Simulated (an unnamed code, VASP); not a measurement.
**CuI: VASP beside the unnamed code**

One calculation is typed for both programs; each brings its own data sets and cutoff. How far apart do they land? The cell is taken from a series of runs on this material, whose earlier steps may have relaxed or scaled it; both programs get it as it stands.

Method: plane waves, with VASP 6.6.1 beside it; single point at LDA, in the unnamed code.

## Step 1: The structure

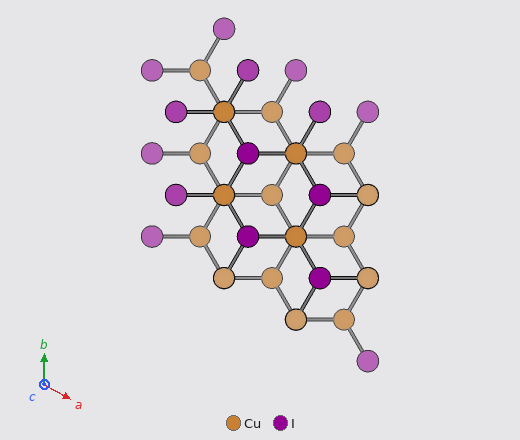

The cell as given, from above (copper orange, iodine purple). Some periodic images of atoms are drawn too.

The cell holds 16 atoms: 8 Cu and 8 I. Its edges and angles: a = 8.574 Å, b = 8.574 Å, c = 24.960 Å, α = 90.0°, β = 90.0°, γ = 120.0°. It derives from CuI. Vacuum lies along c.

## Step 2: VASP: single point, LDA

With cell and atoms fixed, the geometry can't cause a difference; cores, projectors, grids and the points listed under the comparison can.

Lines of VASP's logs that name or quote its potential files are left out.

The input, INCAR:

```
SYSTEM = CuI
PREC = Accurate
ENCUT = 400
EDIFF = 1E-06
NELM = 100
ISMEAR = 0
SIGMA = 0.05
LREAL = .FALSE.
ALGO = Normal
GGA = CA
NBANDS = 89
LASPH = .TRUE.
LORBIT = 11
LWAVE = .FALSE.
LCHARG = .FALSE.
NCORE = 4
ISIF = 0
LDIPOL = .TRUE.
IDIPOL = 3
DIPOL = 0.5 0.5 0.394
LVHAR = .TRUE.
```

The input, POSCAR:

```
CuI
1.0
    8.5743768287      0.0000000000      0.0000000000
   -4.2871884143      7.4256281552      0.0000000000
    0.0000000000      0.0000000000     24.9595933526
Cu I
8 8
Direct
    0.5000000000      0.0000000000      0.3076973200
    0.5000000000      0.5000000000      0.3076973200
    0.0000000000      0.0000000000      0.3076973200
    0.0000000000      0.5000000000      0.3076973200
    0.6666666700      0.8333333300      0.4494704706
    0.6666666700      0.3333333300      0.4494704706
    0.1666666700      0.8333333300      0.4494704706
    0.1666666700      0.3333333300      0.4494704706
    0.1666666700      0.8333333300      0.3427587400
    0.1666666700      0.3333333300      0.3427587400
    0.6666666700      0.8333333300      0.3427587400
    0.6666666700      0.3333333300      0.3427587400
    0.3333333300      0.6666666700      0.4737604747
    0.3333333300      0.1666666700      0.4737604747
    0.8333333300      0.6666666700      0.4737604747
    0.8333333300      0.1666666700      0.4737604747
```

The input, KPOINTS:

```
Automatic mesh
0
Gamma
2 2 1
0 0 0
```

Potentials, in the order of the species: Cu and I (LDA family, release 64).

Started as:

```
$ mpirun -np 4 vasp_std
```

Numbers of over 12 decimals in the logs are rounded to 6 here.

The program printed:

```text
[banner, memory and clock lines left out]
running    4 mpi-ranks, on    1 nodes
 distrk:  each k-point on    4 cores,    1 groups
 distr:  one band on    4 cores,    1 groups

 POSCAR found type information on POSCAR CuI
 POSCAR found :  2 types and      16 ions
 LDA part: xc-table for (Slater(with rela. corr.)+CA(PZ))
 , standard interpolation
 POSCAR, INCAR and KPOINTS ok, starting setup
 FFT: planning ... GRIDC
 FFT: planning ... GRID_SOFT
 FFT: planning ... GRID
 WAVECAR not read
 entering main loop
       N       E                     dE             d eps       ncg     rms          rms(c)
DAV:   1     0.112107868623E+04    0.11211E+04   -0.40684E+04   356   0.103E+03
DAV:   2     0.116113254435E+03   -0.10050E+04   -0.93253E+03   400   0.289E+02
DAV:   3    -0.422838049605E+02   -0.15840E+03   -0.15550E+03   496   0.135E+02
DAV:   4    -0.538814931481E+02   -0.11598E+02   -0.11503E+02   536   0.457E+01
DAV:   5    -0.541582752471E+02   -0.27678E+00   -0.27651E+00   551   0.729E+00    0.150E+01
DAV:   6    -0.529212874499E+02    0.12370E+01   -0.36526E+01   519   0.680E+01    0.988E+00
DAV:   7    -0.517113054232E+02    0.12100E+01   -0.90756E+00   504   0.454E+01    0.563E+00
DAV:   8    -0.518682008987E+02   -0.15690E+00   -0.22501E+00   519   0.107E+01    0.317E+00
DAV:   9    -0.517107959845E+02    0.15740E+00   -0.90294E-01   464   0.117E+01    0.155E+00
DAV:  10    -0.517181528751E+02   -0.73569E-02   -0.11412E-01   479   0.369E+00    0.121E+00
DAV:  11    -0.517174179351E+02    0.73494E-03   -0.14071E-02   464   0.213E+00    0.865E-01
DAV:  12    -0.517151460181E+02    0.22719E-02   -0.18795E-02   550   0.169E+00    0.292E-01
DAV:  13    -0.517152065806E+02   -0.60562E-04   -0.54139E-03   520   0.481E-01    0.233E-01
DAV:  14    -0.517152896179E+02   -0.83037E-04   -0.59606E-04   478   0.209E-01    0.200E-01
[...]
DAV:  23    -0.517171726724E+02   -0.40305E-05   -0.78608E-06   472   0.292E-02    0.259E-02
DAV:  24    -0.517171816890E+02   -0.90165E-05   -0.17043E-06   256   0.157E-02    0.120E-02
DAV:  25    -0.517172137778E+02   -0.32089E-04   -0.13503E-05   432   0.128E-02    0.993E-03
DAV:  26    -0.517172258657E+02   -0.12088E-04   -0.16120E-06   272   0.956E-03    0.118E-02
DAV:  27    -0.517172337103E+02   -0.78446E-05   -0.15415E-06   247   0.153E-02    0.110E-02
DAV:  28    -0.517172362388E+02   -0.25285E-05   -0.88337E-07   272   0.106E-02    0.506E-03
DAV:  29    -0.517172388366E+02   -0.25978E-05   -0.23978E-06   287   0.627E-03    0.116E-03
DAV:  30    -0.517172389424E+02   -0.10575E-06   -0.33546E-07   248   0.361E-03
   1 F= -.51717239E+02 E0= -.51717239E+02  d E =-.578580E-11
```

OUTCAR, selected parts (step 2):

```text
ion  position               nearest neighbor table
   1  0.500  0.000  0.308-  12 2.63   9 2.63  11 2.63
   2  0.500  0.500  0.308-  11 2.63  10 2.63  12 2.63
   3  0.000  0.000  0.308-  10 2.63  11 2.63   9 2.63
   4  0.000  0.500  0.308-   9 2.63  12 2.63  10 2.63
   5  0.667  0.833  0.449-  15 2.55  16 2.55  13 2.55  11 2.66
   6  0.667  0.333  0.449-  16 2.55  15 2.55  14 2.55  12 2.66
   7  0.167  0.833  0.449-  13 2.55  14 2.55  15 2.55   9 2.66
   8  0.167  0.333  0.449-  14 2.55  13 2.55  16 2.55  10 2.66
   9  0.167  0.833  0.343-   4 2.63   1 2.63   3 2.63   7 2.66
  10  0.167  0.333  0.343-   3 2.63   2 2.63   4 2.63   8 2.66
  11  0.667  0.833  0.343-   2 2.63   3 2.63   1 2.63   5 2.66
  12  0.667  0.333  0.343-   1 2.63   4 2.63   2 2.63   6 2.66
  13  0.333  0.667  0.474-   7 2.55   8 2.55   5 2.55
  14  0.333  0.167  0.474-   8 2.55   7 2.55   6 2.55
  15  0.833  0.667  0.474-   5 2.55   6 2.55   7 2.55
  16  0.833  0.167  0.474-   6 2.55   5 2.55   8 2.55

  LATTYP: Found a hexagonal cell.
 ALAT       =     8.5743768287
 C/A-ratio  =     2.9109512972

 Subroutine GETGRP returns: Found  6 space group operations
 (whereof  6 operations were pure point group operations)

The static configuration has the point symmetry C_3v.

 Found      2 irreducible k-points:

   k-points           NKPTS =      2   k-points in BZ     NKDIM =      2   number of bands    NBANDS=     89

   dimension x,y,z NGX =    56 NGY =   56 NGZ =  168
   dimension x,y,z NGXF=   112 NGYF=  112 NGZF=  336

   ENCUT  =  400.0 eV  29.40 Ry    5.42 a.u.  13.98 13.98 40.70*2*pi/ulx,y,z

   NELECT =     144.0000    total number of electrons

 k-points in reciprocal lattice and weights: Automatic mesh
   0.00000000  0.00000000  0.00000000       0.250
   0.50000000  0.00000000  0.00000000       0.750

 dipolmoment           0.000000      0.000000      0.534855 electrons x Angstroem

 average (electrostatic) potential at core
       1 -73.5547       2 -73.5547       3 -73.5547       4 -73.5547       5 -73.1413
       6 -73.1413       7 -73.1413       8 -73.1413       9 -99.8495      10 -99.8495
      11 -99.8495      12 -99.8495      13 -98.7463      14 -98.7463      15 -98.7463
      16 -98.7463

 E-fermi :  -1.8483

 k-point     1 :       0.0000    0.0000    0.0000
  band No.  band energies     occupation
    ...
     68      -3.0839      2.00000
     69      -2.9527      2.00000
     70      -2.9527      2.00000
     71      -2.0808      2.00000
     72      -2.0808      2.00000
     73      -1.2809      0.00000
     74      -0.5928      0.00000
     75      -0.5928      0.00000
     76      -0.5928      0.00000
     77      -0.0538      0.00000
    ...

 k-point     2 :       0.5000    0.0000    0.0000
  band No.  band energies     occupation
    ...
     68      -3.0430      2.00000
     69      -3.0116      2.00000
     70      -3.0116      2.00000
     71      -2.6868      2.00000
     72      -2.6868      2.00000
     73      -0.6995      0.00000
     74      -0.6995      0.00000
     75      -0.3777      0.00000
     76      -0.3777      0.00000
     77       0.8974      0.00000
    ...

  energy-cutoff  :      400.00
  volume of cell :     1589.18
      direct lattice vectors                 reciprocal lattice vectors
     8.574376829  0.000000000  0.000000000     0.116626551  0.067334371  0.000000000
    -4.287188414  7.425628155  0.000000000     0.000000000  0.134668742  0.000000000
     0.000000000  0.000000000 24.959593353     0.000000000  0.000000000  0.040064755

 POSITION                                       TOTAL-FORCE (eV/Angst)
 -----------------------------------------------------------------------------------
      4.28719      0.00000      7.68000         0.000000     -0.000000      1.092741
      2.14359      3.71281      7.68000        -0.000000     -0.000000      1.092741
      0.00000      0.00000      7.68000         0.000000     -0.000000      1.092741
     -2.14359      3.71281      7.68000         0.000000     -0.000000      1.092741
      2.14359      6.18802     11.21860         0.000000     -0.000000     -0.002481
      4.28719      2.47521     11.21860         0.000000     -0.000000     -0.002481
     -2.14359      6.18802     11.21860         0.000000     -0.000000     -0.002481
      0.00000      2.47521     11.21860         0.000000     -0.000000     -0.002481
     -2.14359      6.18802      8.55512         0.000000      0.000000     -1.061756
      0.00000      2.47521      8.55512         0.000000      0.000000     -1.061756
      2.14359      6.18802      8.55512        -0.000000      0.000000     -1.061756
      4.28719      2.47521      8.55512        -0.000000      0.000000     -1.061756
     -0.00000      4.95042     11.82487         0.000000     -0.000000     -0.028505
      2.14359      1.23760     11.82487        -0.000000     -0.000000     -0.028505
      4.28719      4.95042     11.82487         0.000000     -0.000000     -0.028505
      6.43078      1.23760     11.82487         0.000000     -0.000000     -0.028505
 -----------------------------------------------------------------------------------
    total drift:                               -0.000055      0.000024      0.010896

  FREE ENERGIE OF THE ION-ELECTRON SYSTEM (eV)
  ---------------------------------------------------
  free  energy   TOTEN  =       -51.7172389424 eV

  energy  without entropy=      -51.7172389424  energy(sigma->0) =      -51.71723894

 vacuum level on the upper side and lower side of the slab         3.277         1.757

 total charge
# of ion       s       p       d       tot
------------------------------------------
    1        0.329   0.200   9.353   9.881
    2        0.329   0.200   9.353   9.881
    3        0.329   0.200   9.353   9.881
    4        0.329   0.200   9.353   9.881
    5        0.358   0.298   9.319   9.976
    6        0.358   0.298   9.319   9.976
    7        0.358   0.298   9.319   9.976
    8        0.358   0.298   9.319   9.976
    9        1.506   2.721   0.052   4.279
   10        1.506   2.721   0.052   4.279
   11        1.506   2.721   0.052   4.279
   12        1.506   2.721   0.052   4.279
   13        1.495   2.782   0.044   4.321
   14        1.495   2.782   0.044   4.321
   15        1.495   2.782   0.044   4.321
   16        1.495   2.782   0.044   4.321
--------------------------------------------------
tot         14.753  24.007  75.071 113.831
```

(Continued in part 2 of 2.)

[Lines on the potential files, build, host, timing and source positions are cut from VASP's logs without a mark.]

[Logs are printed without paths, hosts, clocks, repeated set-up lines and the standing remarks that a program may print on its own settings, such as how far it seeks lower states.]

[Hosts, paths, dates, database ids (printed as entryN), source tags and the programs' standing remarks are cut or masked in the printed files.]
